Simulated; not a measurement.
# Monolayer ScCl: surface electronic structure, part 3 of 3

Wanted: the bands by layer, the work function or ionisation potential, and valence spectra of monolayer ScCl.

DFT, PBEsol, plane-wave PAW, default files, scalar-relativistic.

So far, work function, upper face (eV): step 2 (relaxing the atoms) 4.52; step 3 (bands by layer) 4.50.

## 4. Before relaxation

The unrelaxed cell shows how much of the result comes from relaxation.

File input.yaml:

```yaml
crystal:
  lattice:
    - [3.473, 0.0, 0.0]
    - [-1.7365, 3.007706227, 0.0]
    - [0.0, 0.0, 20.801412]
  atoms:
    - { symbol: Cl, position: [0.333333333, 0.666666667, 0.639447553] }
    - { symbol: Sc, position: [0.0, 0.0, 0.560393032] }
    - { symbol: Sc, position: [0.666666667, 0.333333333, 0.439606968] }
    - { symbol: Cl, position: [0.333333333, 0.666666667, 0.360552447] }
kpoints:
  mp_grid: { grid: [12, 12, 1] }
scf:
  occupations: { method: fermi_dirac, width: 0.02 }
  n_extra_bands: 8
hamiltonian:
  xc: pbesol
  pseudopotentials: { kind: paw }
output:
  forces: true
  write_potential: true
  volumetric_format: []
  efg: { contact_densities: true }
  dos:
    projected: true
    de: 0.05
    e_range: [-30, 12]
    method: { smearing: { sigma: 0.12, scheme: gaussian } }
  eigenstates:
    kpoints:
      - [0.33333333, 0.33333333, 0.0]
      - [0.31666667, 0.31666667, 0.0]
      - [0.3, 0.3, 0.0]
      - [0.28333333, 0.28333333, 0.0]
      - [0.26666667, 0.26666667, 0.0]
      - [0.25, 0.25, 0.0]
      # [... 40 more points ...]
      - [0.36666667, 0.26666667, 0.0]
      - [0.35, 0.3, 0.0]
    e_range: [-8.0, 6.0]
    unfold:
      supercell_matrix: [[1, 0, 0], [0, 1, 0], [0, 0, 1]]
      layers:
        axis: 3
        edges: [0.168258, 0.430276, 0.569724, 0.570205, 0.831742]
```

Run with:

```
$ dft run input.yaml --threads 2 --pin off --max-ram 4096MiB --backend cpu --events-out ev --progress --plain --runs-dir out
```

Numbers of over 12 decimals in the logs are rounded to 6 here.

The program printed:

```text
[...]
Crystal: 4 atoms, lattice volume = 217.287 Å³
Basis set: ecut = 420 eV, 4251 PW (Γ), exchange–correlation on 48×48×288 points (8 copies of the dense FFT grid, shifted against one another)
Bands: 26, of which v1, the nominal top of the filled ones, is band 18 counted from 1 (17 counted from 0)
Symmetry: 12 space group operations
[...]
k-points: 19 of 144
[...]
SCF iter   1: F=—  HF=-6350.054167 eV  |F-HF|=—  |Δ(HF+E_count)|=         —  Δρ=2.81e-3  dr2=2.03e-2  ethr=1.77e-3  ⟨swp⟩=6.8  Hψ=2406  notcnv=0
[...]
SCF iter   9: F=-6350.051752 eV  HF=-6350.051752 eV  |F-HF|=3.03e-7  |Δ(HF+E_count)|=   9.91e-7  Δρ=4.10e-6  dr2=2.20e-8  ethr=2.78e-10  ⟨swp⟩=15.5  Hψ=3596  notcnv=0
SCF 1 converged in 9 iterations: F = -6350.051752 eV  dr2 = 2.20e-8
[...]
WARN: The output density's exchange-correlation potential varies sharply where the density is thin. Do not read a vacuum level from v_tot or v_xc, or from such a field of the output density. On a cell that repeats whose density bears no net charge and no dipole along the vacuum's axis use v_es (v_loc + v_h of the components); under efield.dipole_correction with no amplitude use v_es + v_field, which holds any externa [...]
SCF converged after 9 iterations
Free energy (F): -6350.051752 eV
[...]
Internal energy: -6350.032732 eV  (E = F + TS)
E sigma→0 (E₀):  -6350.042242 eV
Entropy (-TS):   -0.019020 eV (-4.755 meV/atom)
Fermi energy:    0.481494 eV
[...]
--- Forces (eV/Å), atoms counted from 1 ---
  atom   1  Cl    -0.00000000    -0.00000000    -0.39717355
  atom   2  Sc     0.00000000    -0.00000000     0.42893550
  atom   3  Sc    -0.00000000     0.00000000    -0.42893550
  atom   4  Cl     0.00000000     0.00000000     0.39717355
  max |Σ_I F_I| component: 5.55e-17 eV/Å
[...]
atom   1  Cl V_zz =    +1.092497   η = 0.0000   by run symmetry: allowed
            electrostatic potential = -1767.859712 V   contact ρ = 24017.989676 e/Å³
  atom   2  Sc V_zz =    -1.777474   η = 0.0000   by run symmetry: allowed
            electrostatic potential = -2359.072788 V   contact ρ = 48427.076446 e/Å³
  atom   3  Sc V_zz =    -1.777474   η = 0.0000   by run symmetry: allowed
            electrostatic potential = -2359.072788 V   contact ρ = 48427.076446 e/Å³
  atom   4  Cl V_zz =    +1.092497   η = 0.0000   by run symmetry: allowed
            electrostatic potential = -1767.859712 V   contact ρ = 24017.989676 e/Å³
--- Band table (eV; the first three rows and the last of 19) ---
  k-point 0: bands = [... 14 lower, -3.1650, -3.1650, -1.4556, 0.5247, 1.9189, 1.9189, 2.0819, 2.4057, ... 4 higher]
  k-point 1: bands = [... 14 lower, -3.2302, -3.2015, -1.3638, 0.5341, 1.7608, 1.9386, 2.1297, 2.3919, ... 4 higher]
  k-point 2: bands = [... 14 lower, -3.3285, -3.3007, -1.1900, 0.5278, 1.4223, 2.0251, 2.1073, 2.4633, ... 4 higher]
  k-point 18: bands = [... 14 lower, -4.2635, -4.2237, 0.1238, 0.4253, 0.4253, 2.6416, 2.6416, 2.9098, ... 4 higher]
```

Elapsed: 8.9 s, on 2 threads of Arm Neoverse V2, shared host; peak memory 0.53 GiB; 17 s of CPU time.

Numbers from this step:

| Item | Value |
| --- | --- |
| free energy | -6350.0518 eV |
| energy at zero smearing | -6350.0422 eV |
| smearing term TS | 0.01902 eV |
| Fermi energy | 0.4815 eV |
| share of occupied states in no projected shell | 0.0106 of the occupied states in the window |
| DOS at the Fermi level | 9.616 states/eV/cell |
| work function, upper face | 4.666 eV |
| work function, lower face | 4.666 eV |

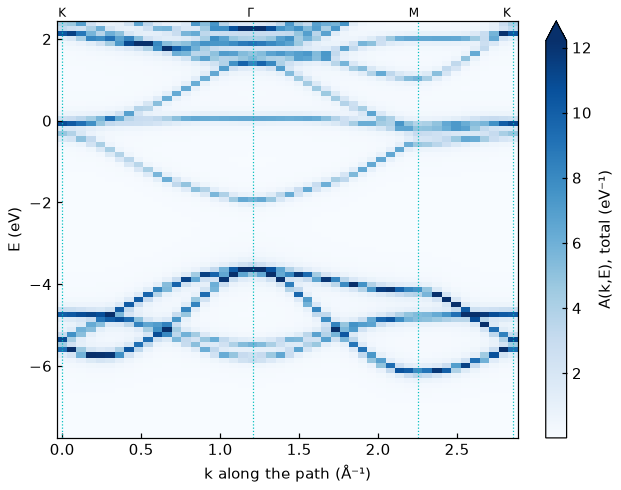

A(k,E), total over k along the path and E. Zero: Fermi level.

Peaks of A(k,E) at the labelled points: for each region the eleven nearest the zero at most, each over 6 % of that point's highest, and the highest may be left out; weight and spread sum the levels within three half widths or 0.3 eV, so near peaks share levels. Peaks of the spectral function, the first 40 of 65 rows:

```tsv
point	weight on	E (eV)	A (1/eV)	weight near the peak	rms spread of levels (eV)
K	total	-5.58	13.23	4	0.118
K	total	-5.34	13.37	4	0.118
K	total	-4.72	11.08	2	0.02
K	total	-0.36	6.705	1	0
K	total	-0.06	12.85	3	0.142
K	total	2.16	13.04	3	0.126
K	top	-5.58	6.369	1.939	0.118
K	top	-5.34	6.514	1.939	0.118
K	top	-4.72	5.091	0.918	0.02
K	top	-0.36	0.739	0.11	0
K	top	-0.06	1.44	0.333	0.142
K	top	2.16	2.937	0.613	0.118
K	middle	-4.72	0.878	0.16	0.02
K	middle	-0.36	5.195	0.776	0
K	middle	-0.06	9.903	2.317	0.142
K	middle	2.16	7.078	1.752	0.13
Γ	total	-5.8	6.513	1	0
Γ	total	-5.46	6.306	1	0
Γ	total	-3.66	23.61	4	0.014
Γ	total	-1.94	6.381	1	0
Γ	total	0.04	6.387	1	0
Γ	total	1.44	13.46	3	0.077
Γ	total	1.6	7.849	3	0.077
Γ	total	1.92	13.23	2	0
Γ	total	2.24	13.05	2	0
Γ	top	-5.8	2.515	0.385	0
Γ	top	-5.46	2.802	0.446	0
Γ	top	-3.66	11.27	1.91	0.014
Γ	top	-1.94	0.956	0.148	0
Γ	top	0.04	1.265	0.198	0
Γ	top	1.44	2.137	0.526	0.08
Γ	top	1.6	1.606	0.526	0.08
Γ	top	1.92	2.156	0.322	0
Γ	top	2.24	2.952	0.456	0
Γ	middle	-5.8	1.468	0.228	0
Γ	middle	-5.46	0.687	0.106	0
Γ	middle	-3.66	1.054	0.177	0.014
Γ	middle	-1.94	4.465	0.702	0
Γ	middle	0.04	3.828	0.599	0
Γ	middle	1.44	9.08	1.927	0.074
```

Simulated valence spectra by photon energy, shown to 13 eV, since a deeper line would dwarf them at some energies; the 100 % can be that line's tail at the edge; this run's widths, added to any smearing of the DOS itself: Gaussian 0.6 eV, Lorentzian 0.2 eV plus 0.03 an eV of depth. Table of intensity by binding energy, zero at the Fermi level; values in % of the maximum within 13 eV:

```tsv
binding energy (eV)	21.2 eV	150 eV	1486.7 eV	5414.7 eV	9251.7 eV
-1	1.21	1.82	1.05	1.56	1.97
0	23.8	38.0	9.68	13.0	17.3
1	11.3	17.0	11.6	26.9	39.5
2	4.58	5.75	7.39	16.0	22.7
3	6.74	6.96	6.92	7.13	7.24
4	63.2	62.9	60.1	52.5	46.7
5	96.8	96.9	97.7	99.0	99.5
6	46.3	46.3	46.8	47.9	48.6
7	4.73	4.95	5.42	6.29	6.85
8	1.56	1.83	2.41	3.52	4.24
9	0.824	1.14	1.86	3.28	4.21
10	0.515	0.906	1.81	3.71	4.97
11	0.355	0.849	2.06	4.72	6.51
12	-	0.928	2.64	6.68	9.42
```

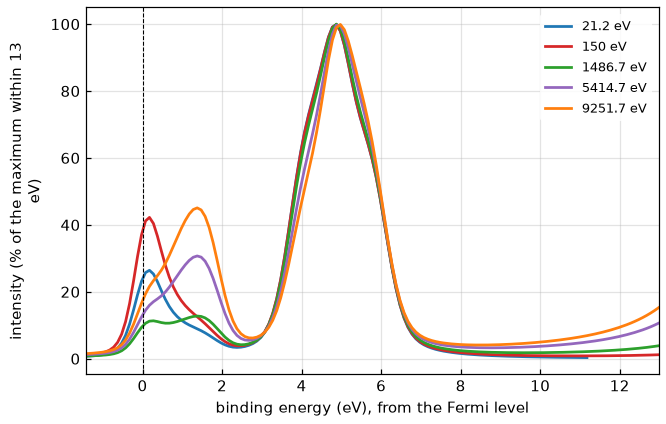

Intensity against binding energy.

The planar mean, electrostatic potential oscillates, so the rows of the table below give means over windows of 2 Å about each position, cut where the curve ends. Its maxima inside the range that stand out by 2 % of the span (Å: eV): 8.2: -3.84, 10.4: 1.23, 12.6: -3.84. Its minima: 7.5: -7.72, 9.1: -11.8, 11.7: -11.8, 13.3: -7.72.

From the Fermi level. Table of planar mean, electrostatic potential by z; means over each step:

```tsv
z (Å)	planar mean, electrostatic potential (eV)
0	4.67
2	4.67
4	4.66
6	3.47
8	-6.35
10	-3.79
12	-7.37
14	-0.931
16	4.65
18	4.67
20	4.67
```

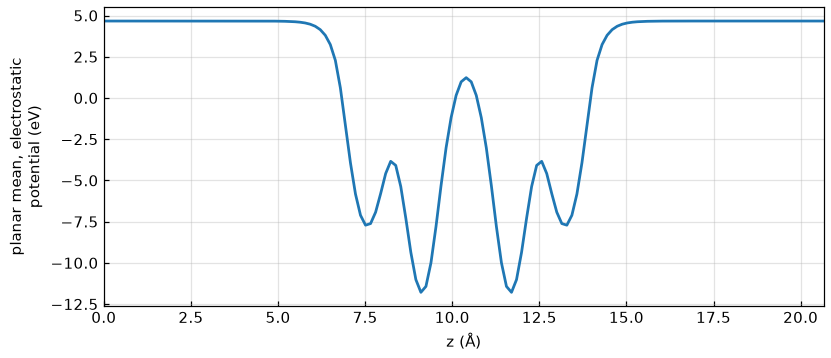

Planar mean, electrostatic potential, plotted against z.

Spectra as before, but with a recipe of its own (widths, and in some runs the light), which changes peak heights and what is resolved: Gaussian 0.6 eV, Lorentzian 0.2 eV plus 0.03 times the binding energy, linear light, analyser at 30°, emission 45° from the normal, Fermi edge at 300 K; some photon energies differ too.

The two runs compared:

```tsv
quantity	this run	base run	difference
work function, upper face (eV)	4.6662	4.5027	0.163
work function, lower face (eV)	4.6662	4.5027	0.163
DOS at the Fermi level (states/eV/cell)	9.6156	9.1955	0.420
```

One result that differs is the work function, upper face, 4.67 eV against 4.50 eV.

## 5. Maps in the surface zone

Analysers record intensity over the zone at fixed energy, so the same weights are taken on a square grid of wave vectors.

File input.yaml:

```yaml
crystal:
  lattice:
    - [3.4079941362, 0.0, 0.0]
    - [-1.7039970681, 2.9514094979, 0.0]
    - [0.0, 0.0, 20.801412]
  atoms:
    - { symbol: Cl, position: [0.3333333333, 0.6666666667, 0.6373026022] }
    - { symbol: Sc, position: [0.0, 0.0, 0.5602615505] }
    - { symbol: Sc, position: [0.6666666667, 0.3333333333, 0.4397384495] }
    - { symbol: Cl, position: [0.3333333333, 0.6666666667, 0.3626973978] }
kpoints:
  mp_grid: { grid: [12, 12, 1] }
scf:
  occupations: { method: fermi_dirac, width: 0.02 }
  n_extra_bands: 8
hamiltonian:
  xc: pbesol
  pseudopotentials: { kind: paw }
output:
  forces: true
  write_potential: true
  volumetric_format: []
  eigenstates:
    kpoints:
      - [0.2975931, -0.2570988, 0.0]
      - [0.385394, -0.3009992, 0.0]
      - [0.4731949, -0.3448996, 0.0]
      - [-0.4390043, -0.3888, 0.0]
      - [-0.3512034, -0.4327005, 0.0]
      - [-0.2634026, -0.4766009, 0.0]
      # [... 73 more points ...]
      - [-0.0878009, 0.0439004, 0.0]
      - [0.0, 0.0, 0.0]
    e_range: [-3.0, 1.5]
    unfold:
      supercell_matrix: [[1, 0, 0], [0, 1, 0], [0, 0, 1]]
      layers:
        axis: 3
        edges: [0.168258, 0.430276, 0.569724, 0.570205, 0.831742]
```

The program printed:

```text
[...]
Crystal: 4 atoms, lattice volume = 209.229 Å³
Basis set: ecut = 420 eV, 4089 PW (Γ), exchange–correlation on 48×48×288 points (8 copies of the dense FFT grid, shifted against one another)
Bands: 26, of which v1, the nominal top of the filled ones, is band 18 counted from 1 (17 counted from 0)
Symmetry: 12 space group operations
[...]
k-points: 19 of 144
[...]
SCF iter   1: F=—  HF=-6350.067918 eV  |F-HF|=—  |Δ(HF+E_count)|=         —  Δρ=2.87e-3  dr2=2.03e-2  ethr=1.77e-3  ⟨swp⟩=6.8  Hψ=2417  notcnv=0
[...]
SCF iter   9: F=-6350.065507 eV  HF=-6350.065507 eV  |F-HF|=2.05e-7  |Δ(HF+E_count)|=   9.41e-7  Δρ=3.14e-6  dr2=1.06e-8  ethr=2.78e-10  ⟨swp⟩=14.9  Hψ=3511  notcnv=0
SCF 1 converged in 9 iterations: F = -6350.065507 eV  dr2 = 1.06e-8
[...]
SCF converged after 9 iterations
Free energy (F): -6350.065507 eV
[...]
Internal energy: -6350.049093 eV  (E = F + TS)
E sigma→0 (E₀):  -6350.057300 eV
Entropy (-TS):   -0.016414 eV (-4.104 meV/atom)
Fermi energy:    0.770481 eV
[...]
--- Forces (eV/Å), atoms counted from 1 ---
  atom   1  Cl     0.00000000     0.00000000     0.07227239
  atom   2  Sc    -0.00000000    -0.00000000     0.04727074
  atom   3  Sc     0.00000000     0.00000000    -0.04727074
  atom   4  Cl     0.00000000    -0.00000000    -0.07227239
  max |Σ_I F_I| component: 2.08e-17 eV/Å
--- Band table (eV; the first three rows and the last of 19) ---
  k-point 0: bands = [... 14 lower, -3.0059, -3.0059, -1.1546, 0.8347, 2.2846, 2.2846, 2.3739, 2.8296, ... 4 higher]
  k-point 1: bands = [... 14 lower, -3.0762, -3.0447, -1.0584, 0.8421, 2.1096, 2.3049, 2.4286, 2.7889, ... 4 higher]
  k-point 2: bands = [... 14 lower, -3.1810, -3.1505, -0.8827, 0.8266, 1.7430, 2.4005, 2.4053, 2.8292, ... 4 higher]
  k-point 18: bands = [... 14 lower, -4.1477, -4.1082, 0.3946, 0.7317, 0.7317, 3.0460, 3.0460, 3.2798, ... 4 higher]
```

Elapsed: 10 s, on 2 threads; peak memory 0.51 GiB.

Numbers from this step:

```
free energy               : -6350.0655 eV
energy at zero smearing   : -6350.0573 eV
smearing term TS          : 0.01641 eV
Fermi energy              : 0.7705 eV
work function, upper face : 4.503 eV
work function, lower face : 4.503 eV
```

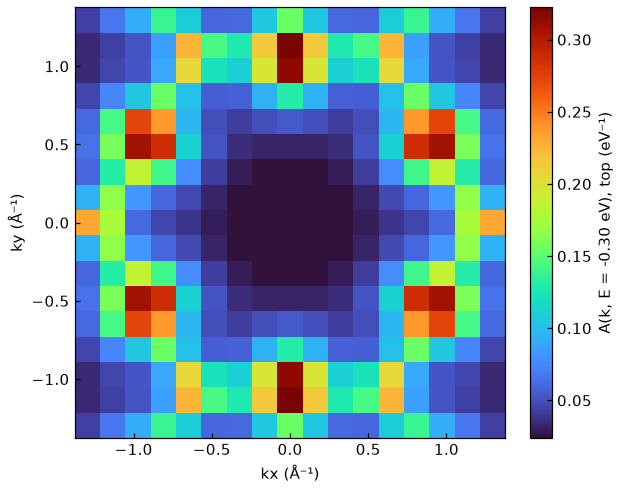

A(k, E = -0.30 eV), top over kx and ky. Zero: Fermi level; centre [0, 0, 0]; axes [1, 0, 0], [0, 1, 0].

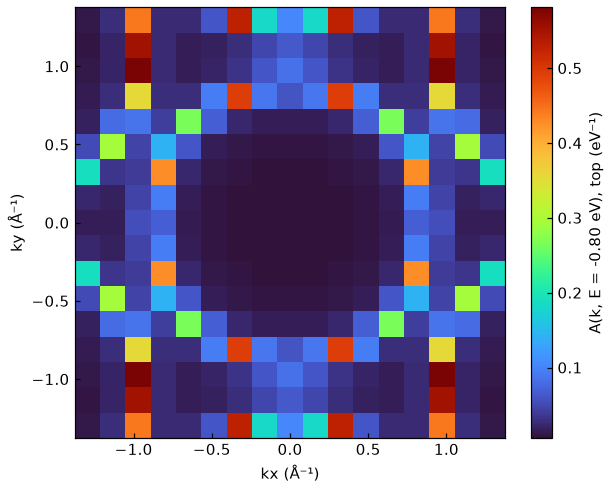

A(k, E = -0.80 eV), top over kx and ky. Zero: Fermi level; centre [0, 0, 0]; axes [1, 0, 0], [0, 1, 0].

In the map at -0.30 eV the intensity peaks 1.13 Å⁻¹ from the map's centre (the map runs past the first zone), and 39 % of the points pass 30 % of that peak; the grid step of 0.16 Å⁻¹ is coarse against sharp contours.

## 6. Results

| Item | Value |
| --- | --- |
| work function | 4.50 eV |
| Sc 3d centre of the filled part above −10 eV, from the plotted curve, layer 3 | -1.85 eV |

**Reading.** The Fermi level of monolayer ScCl lies 4.50 eV below the vacuum. At 1486.7 eV the valence spectrum has its highest listed peak within 13 eV at 5.0 eV (Cl 3p), and the deeper Sc 3p line at 28.1 eV is higher still (without the spin–orbit splitting that a measurement shows). The shell named is the one with most of the intensity, cross sections included, not always the one with most states there. In the main run, from 1486.7 eV towards hard X-rays the Cl 3s share grows by 26 points, as its cross section falls more slowly with photon energy than those of the shells it gains on. With the starting cell and positions, the work function moves from 4.50 to 4.67 eV. Runs of this task that aren't shown: a run on the same cell and settings as one shown. Small or evenly spaced maxima in the DOS and spectra can be ripples of the k-mesh.

[Logs are printed without paths, hosts, clocks, repeated set-up lines and the standing remarks that a program may print on its own settings, such as how far it seeks lower states.]

[Hosts, paths, dates, database ids (printed as entryN), source tags and the programs' standing remarks are cut or masked in the printed files.]

[Maps of the electrostatic potential energy from the program leave out the sawtooth potential of an applied field or a dipole correction, so their vacuum need not be flat; work functions include it.]
